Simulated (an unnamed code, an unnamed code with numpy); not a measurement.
# GaP: doping and the phonons, part 3 of 3

Does heavy doping soften GaP? The cell was relaxed beforehand at this level; its volume lies 3.2 % under that of the starting entry.

unnamed code; DFT LDA, scalar-relativistic, plane waves, PAW.

So far. Step 9 (Ground state, charge 0 e/cell): At this level the gap is 1.39 eV on the k-mesh of the self-consistent run, which can miss the band edges. Step 12 (Phonons, charge 0.04 e/cell): The highest branch reaches 378 cm⁻¹ on this path, between K and Γ. No branch goes imaginary on this path. The relaxed cell has a = 5.391 Å (conventional setting).

## Step 16: Phonons, charge 0.3 e/cell

Contents of input.yaml:

```yaml
crystal:
  lattice:
    - [0.0, 2.6956501181, 2.6956501181]
    - [2.6956501181, 0.0, 2.6956501181]
    - [2.6956501181, 2.6956501181, 0.0]
  atoms:
    - { symbol: Ga, position: [0.0, 0.0, 0.0] }
    - { symbol: P, position: [0.75, 0.75, 0.75] }
total_charge: 0.3
kpoints:
  mp_grid: { grid: [12, 12, 12] }
hamiltonian:
  xc: lda
scf:
  occupations: { method: fermi_dirac, width: 0.05 }
  n_extra_bands: 8
output:
  eigenvalues: true
phonons:
  method: dfpt
  qmesh: [2, 2, 2]
  temperatures: { t_max: 1000, t_step: 50 }
  qpath:
    path:
      - [[0.0, 0.0, 0.0], [-0.5, -0.5, 0.0], [-0.375, -0.375, 0.25]]
      - [[-0.375, 0.0, 0.375], [0.0, 0.0, 0.0], [0.0, 0.0, 0.5], [-0.5, -0.25, 0.25], [-0.5, -0.5, 0.0]]
    npoints: 10
```

Run with:

```console
dft run input.yaml --threads 4 --pin off --max-ram 8192MiB --backend cpu --events-out ev --progress --plain --runs-dir out
```

Numbers of over 12 decimals in the logs are rounded to 6 here.

The program printed:

```text
[...]
Crystal: 2 atoms, lattice volume = 39.176 Å³
Basis set: ecut = 420 eV, 749 PW (Γ), exchange–correlation on 54×54×54 points (8 copies of the dense FFT grid, shifted against one another)
Bands: 17, of which v1, the nominal top of the filled ones, is band 9 counted from 1 (8 counted from 0)
Symmetry: 24 space group operations
k-points: 72 of 1728 (time reversal used)
[...]
k-point 71: bands = [... 5 lower, -2.3707, 0.4646, 3.4865, 3.6403, 11.9205, 12.1206, 13.3396, 13.3787, ... 4 higher]
[...]
ASR residual: 2.477e-5 → 0.000e0 eV/Å²; symmetrization residual: 3.296e-6 eV/Å²
  ASR residual per site (eV/Å²): 2.48e-5 1.04e-5
  Γ frequencies (cm⁻¹): 0.00 0.00 0.00 312.04 312.04 312.04
--- Phonons (arbitrary-q DFPT): 3 irreducible q on the 2×2×2 mesh ---
[...]
interpolated dispersion: 62 rows × 6 modes
[...]
[key lines of the parts left out:]
SCF converged after 12 iterations
Free energy (F): -4435.768863 eV
Fermi energy:    6.314344 eV
```

It took 25 s on 4 threads of Arm Neoverse V2, shared host; peak memory 0.93 GiB.

No LO-TO term. Phonon branches along the path, in cm⁻¹:

| point | branch 1 | branch 2 | branch 3 | branch 4 | branch 5 | branch 6 |
| --- | --- | --- | --- | --- | --- | --- |
| Γ | 0 | 0 | 0 | 312 | 312 | 312 |
| X | 96 | 96 | 222 | 344 | 358 | 358 |
| U | 93 | 118 | 205 | 333 | 348 | 364 |
| jump to K | 93 | 118 | 205 | 333 | 348 | 364 |
| Γ | 0 | 0 | 0 | 312 | 312 | 312 |
| L | 75 | 75 | 179 | 322 | 322 | 347 |
| W | 102 | 122 | 202 | 329 | 356 | 362 |
| X | 96 | 96 | 222 | 344 | 358 | 358 |

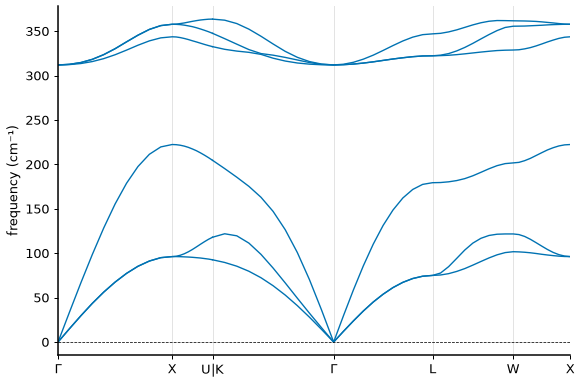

Phonon branches along the path.

For the highest frequency, step 4 gave 343 cm⁻¹; this run, with charge 0.3 e/cell, gives 364 cm⁻¹ (+6 %).

## Step 17: The series

This step: DFT LDA, scalar-relativistic, plane waves, PAW (unnamed code with numpy post-processing).

At the cell of the ground state; adiabatic phonons, no LO-TO term. Series, by row:

| cell charge x on a uniform background (positive: holes) (e/cell) | carriers (cm^-3) | pressure change (GPa) | gap between the band sets (eV) | Fermi level - valence top (eV) | largest force component (eV/Å) | highest Γ mode (cm⁻¹) | lowest optical Γ mode (cm⁻¹) | lowest mode off Γ (cm⁻¹) |
| --- | --- | --- | --- | --- | --- | --- | --- | --- |
| -0.3 | 7.66e21 | -1.733 | 1.313 | 2.084 | 0 | 327.1 | 327.1 | 60 |
| -0.12 | 3.06e21 | -0.789 | 1.357 | 1.821 | 0 | 347.9 | 347.9 | 74.8 |
| -0.04 | 1.02e21 | -0.33 | 1.377 | 1.587 | 0 | 354.8 | 354.8 | 77.7 |
| 0 | 0 | 0.003 | 1.386 | - | 0 | 364.8 | 364.8 | 79.1 |
| 0.04 | 1.02e21 | 0.172 | 1.417 | -0.2454 | 0 | 352.4 | 352.4 | 79.4 |
| 0.12 | 3.06e21 | 0.64 | 1.475 | -0.5329 | 0 | 332.8 | 332.8 | 78.6 |
| 0.3 | 7.66e21 | 1.911 | 1.601 | -0.8387 | 0 | 312 | 312 | 75 |

Table of frequency by cell charge x on a uniform background (positive: holes):

| cell charge x on a uniform background (positive: holes) (e/cell) | highest Γ mode (cm⁻¹) | lowest optical Γ mode (cm⁻¹) | lowest mode off Γ (cm⁻¹) |
| --- | --- | --- | --- |
| -0.300 | 327 | 327 | 60 |
| -0.120 | 348 | 348 | 74.8 |
| -0.040 | 355 | 355 | 77.7 |
| 0.000 | 365 | 365 | 79.1 |
| 0.040 | 352 | 352 | 79.4 |
| 0.120 | 333 | 333 | 78.6 |
| 0.300 | 312 | 312 | 75 |

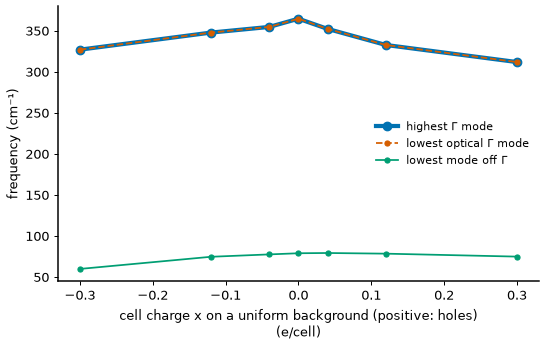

Frequency, plotted against cell charge x on a uniform background (positive: holes).

## Step 18: Outcome

* cell charge x on a uniform background (positive: holes) (e/cell), first and last: -0.3 and 0.3
* pressure change (GPa), first and last: -1.733 and 1.911
* gap between the band sets (eV), first and last: 1.313 and 1.601
* Fermi level - valence top (eV), first and last: 2.084 and -0.8387
* highest Γ mode (cm⁻¹), first and last: 327.1 and 312
* lowest optical Γ mode (cm⁻¹), first and last: 327.1 and 312
* lowest mode off Γ (cm⁻¹), first and last: 60 and 75

With electrons at 7.7e21 cm⁻³ the highest zone-centre frequency falls by 10.3 %. With holes at 7.7e21 cm⁻³ the highest zone-centre frequency falls by 14.5 %. The highest zone-centre frequency goes from 365 to 312 cm⁻¹ at the last point. The lowest frequency off the zone centre on the q-mesh goes from 79 to 75 cm⁻¹ at the last point. Frequencies are ranked by size, not followed by pattern, so where modes cross a single mode can soften far more than these figures show. The ions stay at the places of the neutral crystal. The added charge is neutralised by a uniform background, so no dopant atoms are present, and the pressure of such a cell depends on that convention. Spin–orbit coupling is left out, which can shift and split bands of the heavier elements.

Calculation against experiment:

| quantity | measured | LDA |
| --- | --- | --- |
| Raman mode, TO at Gamma (cm⁻¹) | 367.3 | 365 (-0.7 %) |
| infrared mode, TO at Gamma (cm⁻¹) | 366.3 | 365 (-0.4 %) |

Measured values from arxiv:2105.06662 (2021).

How well it matches: The Raman mode is off by -0.7 %: good agreement. The infrared mode is off by -0.4 %: good agreement. The grades are ours: good and fair within 3 and 7 % for the Raman mode and 3 and 7 % for the infrared mode. Zero-point motion and thermal expansion (measured at up to 300 K) are not in the computed Raman mode and infrared mode.

[Launcher and loader lines and one remark on files are left out of these logs.]

[Logs are printed without paths, hosts, clocks, repeated set-up lines and the standing remarks that a program may print on its own settings, such as how far it seeks lower states.]

[Hosts, paths, dates, database ids (printed as entryN), source tags and the programs' standing remarks are cut or masked in the printed files.]
